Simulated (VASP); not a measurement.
**Lattice vibrations of InGe**

How does the lattice of InGe vibrate? The cell is invented: it takes the structure of a Materials Project entry for GeSb (space group 123 there), with some of its atoms replaced by other elements, volume scaled by an estimate. It may not be a known or stable phase.

Method: r2SCAN; plane waves and PAW (In, Ge); invented cell, in VASP 6.6.1.

**1. Set-up**

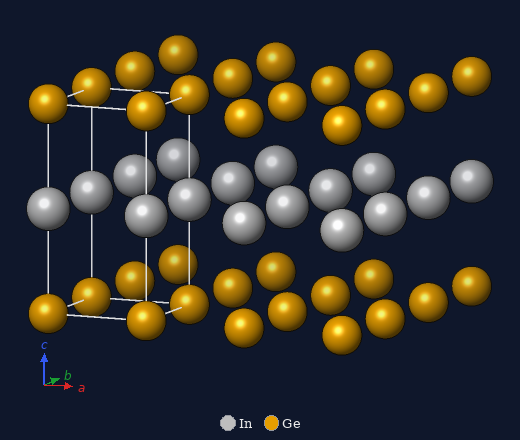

Start, viewed slightly off an axis; indium light grey, germanium orange. 3×3×1 cells are drawn. Some periodic images of atoms are drawn too.

Coordinates:

```cif
data_structure
_symmetry_space_group_name_H-M 'P 1'
_symmetry_Int_Tables_number 1
_cell_length_a 2.8993
_cell_length_b 2.8993
_cell_length_c 5.7657
_cell_angle_alpha 90.000
_cell_angle_beta 90.000
_cell_angle_gamma 90.000
_cell_volume 48.46
loop_
_atom_site_label
_atom_site_type_symbol
_atom_site_fract_x
_atom_site_fract_y
_atom_site_fract_z
_atom_site_occupancy
In1 In 0.00000 0.00000 0.50000 1
Ge2 Ge 0.00000 0.00000 0.00000 1
```

**2. Relax the host**

Cell and atoms are relaxed first, so that later runs start from this functional's own cell.

INCAR reads:

```
SYSTEM = InGe
PREC = Accurate
ENCUT = 350
EDIFF = 1E-06
NELM = 120
ISMEAR = 0
SIGMA = 0.05
LREAL = .FALSE.
ALGO = Normal
METAGGA = R2SCAN
LASPH = .TRUE.
NBANDS = 9
LORBIT = 11
LWAVE = .FALSE.
LCHARG = .FALSE.
KPAR = 4
IBRION = 2
NSW = 40
ISIF = 3
EDIFFG = -0.02
POTIM = 0.4
```

POSCAR reads:

```
InGe
1.0
    2.8992530000      0.0000000000      0.0000000000
    0.0000000000      2.8992530000      0.0000000000
    0.0000000000      0.0000000000      5.7657250000
In Ge
1 1
Direct
    0.0000000000      0.0000000000      0.5000000000
    0.0000000000      0.0000000000      0.0000000000
```

KPOINTS reads:

```
Automatic mesh
0
Gamma
7 7 4
0 0 0
```

Potentials, in the order of the species: In and Ge (PBE family, release 64).

Run with:

```console
$ mpirun -np 4 vasp_std
```

The program printed:

```text
[banner, memory and clock lines left out]
running    4 mpi-ranks, on    1 nodes
 distrk:  each k-point on    1 cores,    4 groups
 distr:  one band on    1 cores,    1 groups

 POSCAR found type information on POSCAR InGe
 POSCAR found :  2 types and       2 ions
|                                                                             |
|               ----> ADVICE to this user running VASP <----                  |
|                                                                             |
|     You enforced a specific xc type in the INCAR file but a different       |
|     [... a line on the potential file left out ...]
|     I HOPE YOU KNOW WHAT YOU ARE DOING!                                     |
|                                                                             |

 LDA part: xc-table for (None), standard interpolation
 POSCAR, INCAR and KPOINTS ok, starting setup
 FFT: planning ... GRIDC
 FFT: planning ... GRID_SOFT
 FFT: planning ... GRID
 WAVECAR not read
 entering main loop
       N       E                     dE             d eps       ncg     rms          rms(c)
DAV:   1    -0.225511515745E+02   -0.22551E+02   -0.20238E+03   540   0.430E+02
DAV:   2    -0.359191716911E+02   -0.13368E+02   -0.12692E+02   798   0.631E+01
DAV:   3    -0.363015936784E+02   -0.38242E+00   -0.38151E+00   641   0.109E+01
DAV:   4    -0.363030339056E+02   -0.14402E-02   -0.14401E-02   747   0.655E-01
DAV:   5    -0.363030358343E+02   -0.19287E-05   -0.19284E-05   653   0.231E-02    0.286E+00
DAV:   6    -0.358035164651E+02    0.49952E+00   -0.34091E-01   618   0.305E+00    0.185E+00
DAV:   7    -0.358077666989E+02   -0.42502E-02   -0.33982E-02   707   0.104E+00    0.638E-01
DAV:   8    -0.358081276534E+02   -0.36095E-03   -0.81913E-03   568   0.420E-01    0.130E-01
DAV:   9    -0.358086672851E+02   -0.53963E-03   -0.99722E-03   570   0.377E-01    0.129E-01
DAV:  10    -0.358077856879E+02    0.88160E-03   -0.40251E-03   567   0.253E-01    0.367E-02
DAV:  11    -0.358078516833E+02   -0.65995E-04   -0.21711E-04   604   0.990E-02    0.106E-02
DAV:  12    -0.358078525556E+02   -0.87230E-06   -0.92188E-06   613   0.188E-02
   1 F= -.35807853E+02 E0= -.35806562E+02  d E =-.358079E+02
 curvature:   0.00 expect dE= 0.000E+00 dE for cont linesearch  0.000E+00
 trial: gam= 0.00000 g(F)=  0.000E+00 g(S)=  0.375E-01 ort = 0.000E+00 (trialstep = 0.100E+01)
 search vector abs. value=  0.375E-01
 bond charge predicted
       N       E                     dE             d eps       ncg     rms          rms(c)
DAV:   1    -0.358398560849E+02   -0.32004E-01   -0.63325E-01   585   0.373E+00    0.469E-01
DAV:   2    -0.358355325919E+02    0.43235E-02   -0.22606E-02   597   0.846E-01    0.279E-01
DAV:   3    -0.358332114693E+02    0.23211E-02   -0.48527E-03   616   0.350E-01    0.368E-02
DAV:   4    -0.358332890422E+02   -0.77573E-04   -0.21601E-04   610   0.887E-02    0.338E-02
DAV:   5    -0.358333092487E+02   -0.20207E-04   -0.26563E-05   627   0.327E-02    0.612E-03
DAV:   6    -0.358333103364E+02   -0.10878E-05   -0.11761E-06   479   0.711E-03    0.162E-03
DAV:   7    -0.358333105092E+02   -0.17279E-06   -0.21218E-07   282   0.330E-03
   2 F= -.35833311E+02 E0= -.35832996E+02  d E =-.254580E-01
[...]
3 F= -.35834481E+02 E0= -.35834206E+02  d E =-.266280E-01
 curvature:  -0.66 expect dE=-0.289E-03 dE for cont linesearch -0.286E-03
 ZBRENT: interpolating
 opt :   1.2232  next Energy=   -35.834646 (dE=-0.268E-01)
 bond charge predicted
       N       E                     dE             d eps       ncg     rms          rms(c)
DAV:   1    -0.358346936577E+02   -0.21328E-03   -0.42886E-03   631   0.306E-01    0.408E-02
DAV:   2    -0.358346583245E+02    0.35333E-04   -0.17634E-04   564   0.738E-02    0.241E-02
DAV:   3    -0.358346393264E+02    0.18998E-04   -0.35263E-05   636   0.295E-02    0.362E-03
DAV:   4    -0.358346392053E+02    0.12114E-06   -0.30530E-06   563   0.101E-02
   4 F= -.35834639E+02 E0= -.35834379E+02  d E =-.267866E-01
 curvature:  -0.38 expect dE=-0.137E-05 dE for cont linesearch -0.249E-06
 trial: gam=-0.00408 g(F)=  0.000E+00 g(S)=  0.358E-05 ort = 0.157E-03 (trialstep = 0.104E+01)
 search vector abs. value=  0.293E-05
 reached required accuracy - stopping structural energy minimisation
```

The job ended after 23 s (4 MPI ranks of AMD EPYC 9R14 (Zen 4), shared host; peak memory 0.55 GiB; 89 s of CPU time).

The logs omit lines about the potential files and the build; timing stands in the text.

OUTCAR, selected parts (step 2):

```text
ion  position               nearest neighbor table
   1  0.000  0.000  0.500-   2 2.88   2 2.88
   2  0.000  0.000  0.000-   1 2.88   1 2.88

  LATTYP: Found a simple tetragonal cell.
 ALAT       =     2.8992530000
 C/A-ratio  =     1.9886932944

 Subroutine GETGRP returns: Found 16 space group operations
 (whereof 16 operations were pure point group operations)

The static configuration has the point symmetry D_4h.

 Found     30 irreducible k-points:

   k-points           NKPTS =     30   k-points in BZ     NKDIM =     30   number of bands    NBANDS=      9

   dimension x,y,z NGX =    18 NGY =   18 NGZ =   36
   dimension x,y,z NGXF=    36 NGYF=   36 NGZF=   72

   ENCUT  =  350.0 eV  25.72 Ry    5.07 a.u.   4.42  4.42  8.80*2*pi/ulx,y,z

   NELECT =       7.0000    total number of electrons

 k-points in reciprocal lattice and weights: Automatic mesh
   0.00000000  0.00000000  0.00000000       0.005
   0.14285714  0.00000000  0.00000000       0.020
   0.28571429  0.00000000  0.00000000       0.020
   0.42857143  0.00000000  0.00000000       0.020
   0.14285714  0.14285714  0.00000000       0.020
   0.28571429  0.14285714  0.00000000       0.041
   0.42857143  0.14285714  0.00000000       0.041
   0.28571429  0.28571429  0.00000000       0.020
   0.42857143  0.28571429  0.00000000       0.041
[...]
0.42857143  0.28571429  0.50000000       0.041
   0.42857143  0.42857143  0.50000000       0.020

 average (electrostatic) potential at core
       1 -41.9246       2 -36.1699

 E-fermi :   4.3333

 k-point     1 :       0.0000    0.0000    0.0000
  band No.  band energies     occupation
      1      -7.2763      2.00000
      2      -2.4860      2.00000
      3      -0.2921      2.00000
      4      10.5044      0.00000
      5      10.5044      0.00000
      6      12.4961      0.00000
      7      14.2081      0.00000
      8      14.9364      0.00000
    ...

 k-point     2 :       0.1429    0.0000    0.0000
  band No.  band energies     occupation
      1      -6.9105      2.00000
      2      -2.1135      2.00000
      3       0.0748      2.00000
      4       7.3557      0.00000
      5      10.8331      0.00000
      6      12.1300      0.00000
      7      12.7459      0.00000
      8      14.9161      0.00000
    ...

 k-point     3 :       0.2857    0.0000    0.0000
  band No.  band energies     occupation
      1      -5.8410      2.00000
      2      -0.9825      2.00000
      3       1.0711      2.00000
      4       3.4058      2.00000
      5       7.8894      0.00000
      6      11.2239      0.00000
      7      11.7085      0.00000
      8      14.3171      0.00000
      9      15.7598      0.00000

  Total       -0.0080057     -0.0080057     -0.0075853      0.0000000      0.0000000      0.0000000
  in kB       -0.2716798     -0.2716798     -0.2574127      0.0000000      0.0000000      0.0000000
  external PRESSURE =      -0.2669241 kB  Pullay stress =       0.0000000 kB

  energy-cutoff  :      350.00
  volume of cell :       47.21
      direct lattice vectors                 reciprocal lattice vectors
     2.909273813  0.000000000  0.000000000     0.343728389  0.000000000  0.000000000
     0.000000000  2.909273813  0.000000000     0.000000000  0.343728389  0.000000000
     0.000000000  0.000000000  5.578063658    -0.000000000  0.000000000  0.179273680

 POSITION                                       TOTAL-FORCE (eV/Angst)
 -----------------------------------------------------------------------------------
      0.00000      0.00000      2.78903         0.000000      0.000000      0.000000
      0.00000      0.00000      0.00000         0.000000      0.000000      0.000000
 -----------------------------------------------------------------------------------
    total drift:                                0.000000      0.000000     -0.000000

  FREE ENERGIE OF THE ION-ELECTRON SYSTEM (eV)
  ---------------------------------------------------
  free  energy   TOTEN  =       -35.8346392053 eV

  energy  without entropy=      -35.8341195584  energy(sigma->0) =      -35.83437938

 reached required accuracy - stopping structural energy minimisation

 total charge
# of ion       s       p       d       tot
------------------------------------------
    1        1.291   1.239   0.137   2.668
    2        1.226   0.986   0.039   2.251
--------------------------------------------------
tot          2.517   2.225   0.176   4.919

[... 3 further parts left out ...]
```

CONTCAR:

```
InGe
   1.00000000000000
     2.9092738129305022    0.0000000000000000    0.0000000000000000
     0.0000000000000000    2.9092738129305022    0.0000000000000000
     0.0000000000000000    0.0000000000000000    5.5780636580283334
  In              Ge
     1     1
Direct
     0.0000000000000000    0.0000000000000000    0.5000000000000000
     0.0000000000000000    0.0000000000000000    0.0000000000000000
```

This run has no spin polarisation. Its electron count is odd, so without a moment it is a metal by construction. The k-mesh is coarse for a metal. The PAW data sets were made with PBE, which is usual practice but a small mismatch for other functionals. The data sets In and Ge keep the semicore shell frozen, which is cheaper and a little less accurate. The run keeps the 16 symmetry operations of its start, so it cannot find a distortion of lower symmetry.

Step by step:

```tsv
step	energy less that of the first step (eV)	largest force (eV/Å)	pressure (GPa)	volume (Å³)
1	0.0000	0.0000	-1.20	48.46
2	-0.0255	0.0000	-0.36	47.44
3	-0.0266	0.0000	0.10	47.13
4	-0.0268	0.0000	-0.03	47.21
```

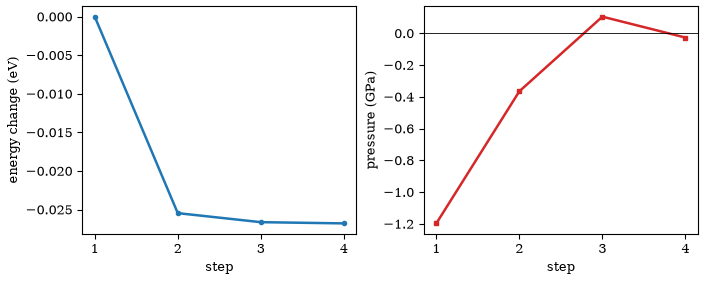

Energy and pressure along the relaxation.

```tsv
conventional cell, symmetrised	before	after	change
a (Å)	2.899	2.909	+0.3 %
b (Å)	2.899	2.909	+0.3 %
c (Å)	5.766	5.578	-3.3 %
volume (Å³/atom)	24.23	23.61	-2.6 %
```

The relaxed structure:

```cif
data_structure
_symmetry_space_group_name_H-M 'P 1'
_symmetry_Int_Tables_number 1
_cell_length_a 2.9093
_cell_length_b 2.9093
_cell_length_c 5.5781
_cell_angle_alpha 90.000
_cell_angle_beta 90.000
_cell_angle_gamma 90.000
_cell_volume 47.21
loop_
_atom_site_label
_atom_site_type_symbol
_atom_site_fract_x
_atom_site_fract_y
_atom_site_fract_z
_atom_site_occupancy
In1 In 0.00000 0.00000 0.50000 1
Ge2 Ge 0.00000 0.00000 0.00000 1
```

Numbers from this step:

| Property | Result |
| --- | --- |
| electronic cycles | 29 |
| electrons | 7 |
| free energy (TOTEN) | -35.83 eV |
| energy at zero smearing | -35.83 eV |
| Fermi energy | 4.333 eV |
| pressure | -0.02669 GPa |
| metallic | yes |

The run ended after 4 ionic steps, 0.027 eV below its first step, once forces and stress met EDIFFG = -0.02.

[end of part 1 of 3]

[Lines on the potential files, build, host, timing and source positions are cut from VASP's logs without a mark.]

[Logs are printed without paths, hosts, clocks, repeated set-up lines and the standing remarks that a program may print on its own settings, such as how far it seeks lower states.]

[Hosts, paths, dates, database ids (printed as entryN), source tags and the programs' standing remarks are cut or masked in the printed files.]

[Runs that stopped without an error message from VASP are left out.]
